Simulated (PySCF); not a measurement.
**CH4 (methane): levels of theory compared**

We compute a comparison of 6 runs (HF/STO-3G, B3LYP/6-31G*, B2PLYP/def2-TZVPP, M06-2X/def2-TZVPP, M06-L/def2-TZVPP, PBE0/def2-TZVPP) of CH4 (methane). 

Program for the calculation: PySCF 2.14.0.

4 further runs of the same task are left out: 4 set aside as unsound or not needed.

## 1. The molecule

CH4: 5 atoms, total charge 0, spin state singlet. SMILES: `C`. The C1–H4 distance was set to 1.634 Å, away from the relaxed value. At this shape a bond of the SMILES string is far longer than usual.

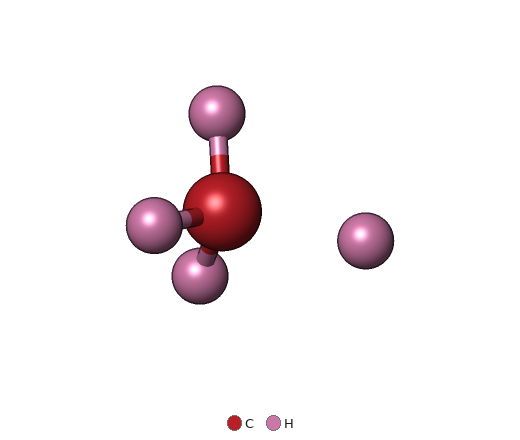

Viewed from a chosen angle; carbon red, hydrogen pink.

## 2. A single-point energy at HF/STO-3G (run 1)

The input, geometry.xyz:

```xyz
5

C     -0.059848     0.449735     0.301640
H      0.099152     0.206535     1.351840
H     -1.066548     0.844935     0.168740
H      0.119700    -0.899500    -0.603300
H      0.668252     1.197135    -0.012260
```

The input, run.py:

```python
from pyscf import gto, scf

mol = gto.Mole()
mol.atom = 'geometry.xyz'
mol.basis = 'sto-3g'
mol.max_memory = 1860
mol.verbose = 3
mol.charge = 0
mol.build()

mf = scf.RHF(mol)
mf.conv_tol = 1e-10
mf.kernel()
if not mf.converged:
    mf = mf.newton().run(mf.mo_coeff, mf.mo_occ)

e_final = mf.e_tot
print(f'total energy: {e_final:.8f} hartree')
```

On the command line:

```console
$ OMP_NUM_THREADS=1 python run.py
```

Log:

```text
converged SCF energy = -39.6000802132506
total energy: -39.60008021 hartree
```

It took 0.48 s on 1 thread of Arm Neoverse V2, shared host; peak memory 0.099 GiB.

## 3. A single-point energy at B3LYP/6-31G(d) (spherical functions) (run 2)

The input, job.py:

```python
from pyscf import gto, dft

mol = gto.M(
    atom=[
    ('C', (-0.059848, 0.449735, 0.301640)),
    ('H', (0.099152, 0.206535, 1.351840)),
    ('H', (-1.066548, 0.844935, 0.168740)),
    ('H', (0.119700, -0.899500, -0.603300)),
    ('H', (0.668252, 1.197135, -0.012260)),
],
    spin=0,
    basis='6-31g*',
    verbose=3,
    max_memory=1860,
)

mf = dft.RKS(mol, xc='b3lyp')
mf.conv_tol = 1e-10
mf.grids.level = 5
mf.kernel()
if not mf.converged:
    mf = mf.newton().run(mf.mo_coeff, mf.mo_occ)

e_final = mf.e_tot
print('E(%s) = %.9f' % ('B3LYP', e_final))
```

On the command line:

```console
$ OMP_NUM_THREADS=1 python job.py
```

Log:

```text
converged SCF energy = -40.4420149890219
E(B3LYP) = -40.442014989
```

Run time: 2 s. Hardware: 1 thread of Arm Neoverse V2, shared host; peak memory 0.19 GiB.

Runs 3 to 5 aren't shown in full; the table further down has their settings and results.

## 4. A single-point energy at PBE0/def2-TZVPP (run 6)

The input, mol.xyz:

```xyz
5

C     -0.059848     0.449735     0.301640
H      0.099152     0.206535     1.351840
H     -1.066548     0.844935     0.168740
H      0.119700    -0.899500    -0.603300
H      0.668252     1.197135    -0.012260
```

The input, job.py:

```python
from pyscf import gto, dft

mol = gto.M(
    atom='mol.xyz',
    spin=0,
    charge=0,
    basis='def2-tzvpp',
    verbose=4,
    max_memory=1860,
)

mf = dft.RKS(mol, xc='pbe0')
mf.grids.level = 5
mf.conv_tol = 1e-10
mf.kernel()
if not mf.converged:
    mf = mf.newton().run(mf.mo_coeff, mf.mo_occ)

e_final = mf.e_tot
print('E = %.10f Eh' % e_final)
```

On the command line:

```console
$ OMP_NUM_THREADS=1 python job.py
```

Log:

```text
PySCF version 2.14.0

[INPUT] num. atoms = 5
[INPUT] num. electrons = 10
[INPUT] charge = 0
[INPUT] spin (= nelec alpha-beta = 2S) = 0
[INPUT] symmetry False subgroup None
[INPUT] Mole.unit = angstrom
[INPUT] Symbol           X                Y                Z      unit          X                Y                Z       unit  Magmom
[INPUT]  1 C     -0.059848000000   0.449735000000   0.301640000000 AA   -0.113096329103   0.849875978631   0.570016988214 Bohr   0.0
[INPUT]  2 H      0.099152000000   0.206535000000   1.351840000000 AA    0.187370124703   0.390294585137   2.554607364232 Bohr   0.0
[INPUT]  3 H     -1.066548000000   0.844935000000   0.168740000000 AA   -2.015483618703   1.596695743059   0.318872386259 Bohr   0.0
[INPUT]  4 H      0.119700000000  -0.899500000000  -0.603300000000 AA    0.226200217110  -1.699808649046  -1.140071770950 Bohr   0.0
[INPUT]  5 H      0.668252000000   1.197135000000  -0.012260000000 AA    1.262813262193   2.262257284131  -0.023168042287 Bohr   0.0

nuclear repulsion = 12.283066569508
number of shells = 35
number of NR pGTOs = 110
number of NR cGTOs = 87
basis = def2-tzvpp
ecp = {}

******** <class 'pyscf.dft.rks.RKS'> ********
method = RKS
initial guess = minao
damping factor = 0
level_shift factor = 0
DIIS = <class 'pyscf.scf.diis.CDIIS'>
diis_start_cycle = 1
diis_space = 8
diis_damp = 0
SCF conv_tol = 1e-10
SCF conv_tol_grad = None
SCF max_cycles = 50
direct_scf = True
direct_scf_tol = 1e-13
XC library pyscf.dft.libxc version 7.0.0
    S. Lehtola, C. Steigemann, M. J.T. Oliveira, and M. A.L. Marques.,  SoftwareX 7, 1–5 (2018)
XC functionals = pbe0
radial grids:
    Treutler-Ahlrichs [JCP 102, 346 (1995); DOI:10.1063/1.469408] (M4) radial grids

becke partition: Becke, JCP 88, 2547 (1988); DOI:10.1063/1.454033
pruning grids: <function nwchem_prune>
grids dens level: 5
symmetrized grids: False
atomic radii adjust function: <function treutler_atomic_radii_adjust>
small_rho_cutoff = 0
Set gradient conv threshold to 1e-05
Initial guess from minao.
tot grids = 137144
init E= -40.0935057011696
  HOMO = -0.339888267561793  LUMO = -0.053101569529364  gap/eV = 7.80386
cycle= 1 E= -40.380777356404  delta_E= -0.287  |g|= 0.229  |ddm|= 1.22
  HOMO = -0.312747105853767  LUMO = 0.0114468820782108  gap/eV = 8.82177
cycle= 2 E= -40.3655411709011  delta_E= 0.0152  |g|= 0.322  |ddm|= 0.337
  HOMO = -0.332349926404206  LUMO = -0.00809625650175505  gap/eV = 8.82339
cycle= 3 E= -40.3976581293509  delta_E= -0.0321  |g|= 0.00427  |ddm|= 0.19
  HOMO = -0.331579797610086  LUMO = -0.00667134390830171  gap/eV = 8.84121
cycle= 4 E= -40.3976639944703  delta_E= -5.87e-06  |g|= 0.00138  |ddm|= 0.00598
  HOMO = -0.332060247229162  LUMO = -0.0070012000281281  gap/eV = 8.84531
cycle= 5 E= -40.3976646558418  delta_E= -6.61e-07  |g|= 0.000412  |ddm|= 0.00151
  HOMO = -0.331958005810087  LUMO = -0.00692967554857304  gap/eV = 8.84447
cycle= 6 E= -40.3976647247288  delta_E= -6.89e-08  |g|= 1.26e-05  |ddm|= 0.000328
  HOMO = -0.331954804155213  LUMO = -0.0069291218944656  gap/eV = 8.84440
cycle= 7 E= -40.3976647248033  delta_E= -7.45e-11  |g|= 2.07e-06  |ddm|= 1.9e-05
  HOMO = -0.331955119231925  LUMO = -0.00692939310231111  gap/eV = 8.84440
Extra cycle  E= -40.397664724803  delta_E= 3.13e-13  |g|= 2.54e-06  |ddm|= 3.64e-06
converged SCF energy = -40.397664724803
E = -40.3976647248 Eh
```

It took 5.1 s on 1 thread of Arm Neoverse V2, shared host; peak memory 0.4 GiB.

## 5. The series

```csv
run,level,integration grid,frozen core orbitals,energy (Eh),dipole moment (D),HOMO energy (eV),LUMO energy (eV),wall time
1,HF/STO-3G,–,–,-39.600080,0.27,-10.24,9.09,0.48 s
2,B3LYP/6-31G* (spherical functions),5,–,-40.442015,0.61,-8.62,0.15,2 s
3,B2PLYP/def2-TZVPP,5,1,-40.409409,0.63,-10.07,1.00,6 s
4,M06-2X/def2-TZVPP,5,–,-40.422589,0.48,-10.16,0.74,13 s
5,M06-L/def2-TZVPP,5,–,-40.447947,0.50,-8.05,-0.76,14 s
6,PBE0/def2-TZVPP,5,–,-40.397665,0.52,-9.03,-0.19,5.1 s
```

## 6. Summary of results

```
            quantity         value
 run 6: total energy  -40.39766 Eh
run 6: dipole moment        0.52 D
  run 6: HOMO energy      -9.03 eV
  run 6: LUMO energy      -0.19 eV
run 6: HOMO–LUMO gap       8.84 eV
```

In words: The dipole moment (its size) runs from 0.27 D (HF/STO-3G) to 0.63 D (B2PLYP/def2-TZVPP). The two ends differ in method and basis. A double hybrid's value is that of its SCF part. The HOMO–LUMO gap runs from 7.29 eV (M06-L/def2-TZVPP) to 19.33 eV (HF/STO-3G). Totals of different functionals can't be ranked against each other. In run 1 the basis is minimal, so the values are rough. All runs together took 40 s, the longest 14 s.
